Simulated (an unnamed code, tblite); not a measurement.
# C18H14O6S5: spin-state energies by level

Is the singlet the ground state of C18H14O6S5? Other spin states are computed and compared level by level.

Program: unnamed code, Gaussian basis. Level of theory: as each input shows. These are calculated values, not measurements.

Levels to be run: triplet, at the geometry of the singlet (GFN1-xTB, GFN2-xTB, PBE0-D4/def2-TZVP, PBE-D4/def2-TZVP); the singlet's energies come from earlier runs.

**1. The structure**

The singlet was relaxed beforehand with PBE-D4/def2-SVP.

SMILES `Sc1sc(-c2sc(-c3sc(S)c4c3OCCO4)c3c2OCCO3)c2c1OCCO2`, 43 atoms, charge 0, spin multiplicity 1.

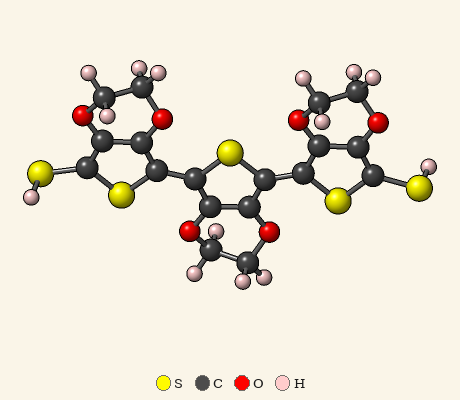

The geometry (sulfur yellow, carbon dark grey, oxygen red, hydrogen pink).

**2. Triplet at the fixed geometry, GFN1-xTB**

Tight binding, by tblite at 300 K electronic temperature and without a spin-polarisation term:

```python
tblite.interface.Calculator('GFN1-xTB', numbers, positions, charge=0, uhf=2).singlepoint()
```

Energy -2509.5935 eV.

**3. Triplet at the fixed geometry, GFN2-xTB**

Tight binding, by tblite at 300 K electronic temperature and without a spin-polarisation term:

```python
tblite.interface.Calculator('GFN2-xTB', numbers, positions, charge=0, uhf=2).singlepoint()
```

Energy -2347.0233 eV.

**4. Triplet at the fixed geometry, PBE0-D4/def2-TZVP**

Contents of in.yaml:

```yaml
crystal:
  periodic: [false, false, false]
  atoms:
    - {symbol: S, position_ang: [-6.846706, -1.303759, -0.046178]}
    - {symbol: C, position_ang: [-5.172188, -0.798365, 0.074772]}
    - {symbol: S, position_ang: [-3.850369, -1.946096, -0.063295]}
    - {symbol: C, position_ang: [-2.633144, -0.682767, 0.054087]}
    - {symbol: C, position_ang: [-1.225691, -0.948825, -0.017820]}
    - {symbol: S, position_ang: [-0.016553, 0.331768, 0.030748]}
    - {symbol: C, position_ang: [1.313490, -0.810454, -0.144153]}
    - {symbol: C, position_ang: [2.687088, -0.398111, -0.153680]}
    - {symbol: S, position_ang: [4.024131, -1.535223, -0.257202]}
    - {symbol: C, position_ang: [5.224847, -0.256706, -0.172118]}
    - {symbol: S, position_ang: [6.942126, -0.607826, -0.130125]}
    - {symbol: C, position_ang: [4.610113, 0.986912, -0.066986]}
    - {symbol: C, position_ang: [3.184964, 0.903856, -0.061713]}
    - {symbol: O, position_ang: [2.379198, 2.005239, 0.036220]}
    - {symbol: C, position_ang: [3.093713, 3.145975, 0.517353]}
    - {symbol: C, position_ang: [4.422255, 3.295783, -0.213504]}
    - {symbol: O, position_ang: [5.275254, 2.171291, 0.018683]}
    - {symbol: C, position_ang: [0.815549, -2.111529, -0.235221]}
    - {symbol: C, position_ang: [-0.600913, -2.189086, -0.160767]}
    - {symbol: O, position_ang: [-1.281330, -3.371223, -0.228773]}
    - {symbol: C, position_ang: [-0.467181, -4.433321, -0.735380]}
    - {symbol: C, position_ang: [0.909319, -4.424958, -0.080432]}
    - {symbol: O, position_ang: [1.609967, -3.213196, -0.377546]}
    - {symbol: C, position_ang: [-3.257948, 0.558541, 0.196318]}
    - {symbol: C, position_ang: [-4.684225, 0.498106, 0.203719]}
    - {symbol: O, position_ang: [-5.463824, 1.606701, 0.329232]}
    - {symbol: C, position_ang: [-4.723954, 2.748686, 0.770224]}
    - {symbol: C, position_ang: [-3.393807, 2.866503, 0.036433]}
    - {symbol: O, position_ang: [-2.565791, 1.733416, 0.308085]}
    - {symbol: H, position_ang: [-7.098454, -1.490935, 1.289685]}
    - {symbol: H, position_ang: [7.198942, -0.522930, -1.475411]}
    - {symbol: H, position_ang: [2.445646, 4.026144, 0.339691]}
    - {symbol: H, position_ang: [3.272335, 3.046826, 1.613109]}
    - {symbol: H, position_ang: [4.236347, 3.410209, -1.306719]}
    - {symbol: H, position_ang: [4.970542, 4.187985, 0.147438]}
    - {symbol: H, position_ang: [-0.360713, -4.332430, -1.840043]}
    - {symbol: H, position_ang: [-1.002410, -5.376949, -0.513530]}
    - {symbol: H, position_ang: [0.803468, -4.538117, 1.023103]}
    - {symbol: H, position_ang: [1.533072, -5.254802, -0.465680]}
    - {symbol: H, position_ang: [-4.540331, 2.679750, 1.867634]}
    - {symbol: H, position_ang: [-5.360904, 3.633163, 0.572955]}
    - {symbol: H, position_ang: [-3.571726, 2.951550, -1.060623]}
    - {symbol: H, position_ang: [-2.834227, 3.759173, 0.377408]}
basis:
  gaussian: {orbitals: def2-TZVP, fitting: {mean_field: def2-universal-jkfit}}
magnetization: {spin_polarized: true, initial_magnetization: 2}
hamiltonian: {xc: pbe0, dispersion: d4}
scf: {omitted_lower_state_checks: [starts]}
output: {orbitals: {seedname: orbitals}}
```

Launch:

```console
$ dft run in.yaml --threads 2 --pin off --events-out ev --progress --plain --max-ram 32768MiB --backend cuda --devices 0, --max-vram 18GiB
```

The log of the run:

```text
Functional definition: PBE0
  name "PBE0"
  cite "Adamo & Barone, J. Chem. Phys. 110, 6158 (1999) doi:10.1063/1.478522"
  cite "Perdew, Burke & Ernzerhof, Phys. Rev. Lett. 77, 3865 (1996) doi:10.1103/PhysRevLett.77.3865"
  parent pbe
  parameter a = 0.25
  parameter kappa = 0.804
  parameter beta = 0.06672455060314922
  exchange = (1 - a)*pbe_x(kappa = kappa, mu = beta*pi^2/3) + a*exact_x
  correlation = pbe_c(beta = beta)
these checks for a lower state are left out or cut short: starts
2704 factors; integrals over basis functions are off by at most 8.7e-1 eV
mean field evaluation 1: about -85282.1225 eV, gradient 7.5e1 eV
mean field evaluation 2: about -85246.2724 eV, gradient 1.1e2 eV
mean field evaluation 4: about -85307.0751 eV, gradient 1.6e1 eV
mean field evaluation 8: about -85308.3589 eV, gradient 4.9e-1 eV
mean field evaluation 16: about -85308.3851 eV, gradient 1.0e-2 eV
mean field evaluation 32: about -85308.3851 eV, gradient 1.6e-5 eV
mean field -85308.38512702 eV, -3135.0253293177 hartree, gradient 1.6e-5 eV, S^2 2.037770; 0 other end points of the search recorded, 0 dependent functions left out
reference -85308.38519816 eV, -3135.0253319319 hartree; 126, 124 occupied and 887, 889 virtual orbitals, 2704 factors
Total energy: -85310.18052403 eV, -3135.0913089410 hartree
Checks for a lower state left out: starts
```

Run time: 23 s. Hardware: 1 × H100 (card shared with other runs) with 2 threads of AMD EPYC 7R13, shared host; peak host memory 1.8 GiB.

From the report: HOMO -3.13 eV, LUMO -3.51 eV (over both spins; with the spin held, an empty level of the minority spin lies below the top filled one); ⟨S²⟩ 2.038 (pure: 2.00).

**5. Triplet at the fixed geometry, PBE-D4/def2-TZVP**

start.molden holds the orbitals of an earlier run on this state, given as this run's starting guess.

in.yaml, as its differences from that of step 4:

```diff
@@ -47,5 +47,5 @@
 basis:
-  gaussian: {orbitals: def2-TZVP, fitting: {mean_field: def2-universal-jkfit}}
+  gaussian: {orbitals: def2-TZVP, fitting: {mean_field: def2-universal-jkfit}, initial_orbitals: start.molden}
 magnetization: {spin_polarized: true, initial_magnetization: 2}
-hamiltonian: {xc: pbe0, dispersion: d4}
+hamiltonian: {xc: pbe, dispersion: d4}
 scf: {omitted_lower_state_checks: [starts]}
```

The command is unchanged.

The log of the run:

```text
Functional definition: PBE
  name "PBE"
  cite "Perdew, Burke & Ernzerhof, Phys. Rev. Lett. 77, 3865 (1996) doi:10.1103/PhysRevLett.77.3865"
  parent pbe
  parameter kappa = 0.804
  parameter beta = 0.06672455060314922
  exchange = pbe_x(kappa = kappa, mu = beta*pi^2/3)
  correlation = pbe_c(beta = beta)
these checks for a lower state are left out or cut short: starts
2704 factors; integrals over basis functions are off by at most 8.7e-1 eV
mean field evaluation 1: about -85302.7816 eV, gradient 1.9e1 eV
mean field evaluation 2: about -85303.4716 eV, gradient 8.6e-1 eV
mean field evaluation 4: about -85303.5181 eV, gradient 3.0e-1 eV
mean field evaluation 8: about -85303.5185 eV, gradient 2.3e-5 eV
mean field -85303.51850704 eV, -3134.8464843322 hartree, gradient 2.3e-5 eV, S^2 2.007818; 0 other end points of the search recorded, 0 dependent functions left out
reference -85303.51860556 eV, -3134.8464879526 hartree; 126, 124 occupied and 887, 889 virtual orbitals, 2704 factors
Total energy: -85305.58568399 eV, -3134.9224516838 hartree
Checks for a lower state left out: starts
```

Wall time 17 s (1 × H100 (card shared with other runs) with 2 threads of AMD EPYC 7R13, shared host); peak host memory 1.4 GiB.

From the report: HOMO -2.46 eV, LUMO -4.00 eV (over both spins; with the spin held, an empty level of the minority spin lies below the top filled one); ⟨S²⟩ 2.008 (pure: 2.00).

**6. Triplet less singlet, vertical**

The singlet's energies are those of its earlier runs, whose logs aren't repeated here.

```tsv
level	triplet less singlet, vertical (eV)	time
GFN1-xTB	+1.873	-
GFN2-xTB	+1.784	-
PBE-D4/def2-TZVP	+1.745	31 s
PBE0-D4/def2-TZVP	+1.863	36 s
```

Times add the two runs. Tight binding without a spin term can't rank spin states.

**7. Summary of results**

```
                                                quantity                                   value
triplet less singlet, vertical, functionals in def2-TZVP  +1.745 (PBE-D4) to +1.863 eV (PBE0-D4)
```

All functionals put the triplet above the singlet, over a spread of 0.118 eV. The checks for a lower triplet were left out, so another state of that spin may lie lower. These are electronic energies, without zero-point motion, entropy or surroundings.
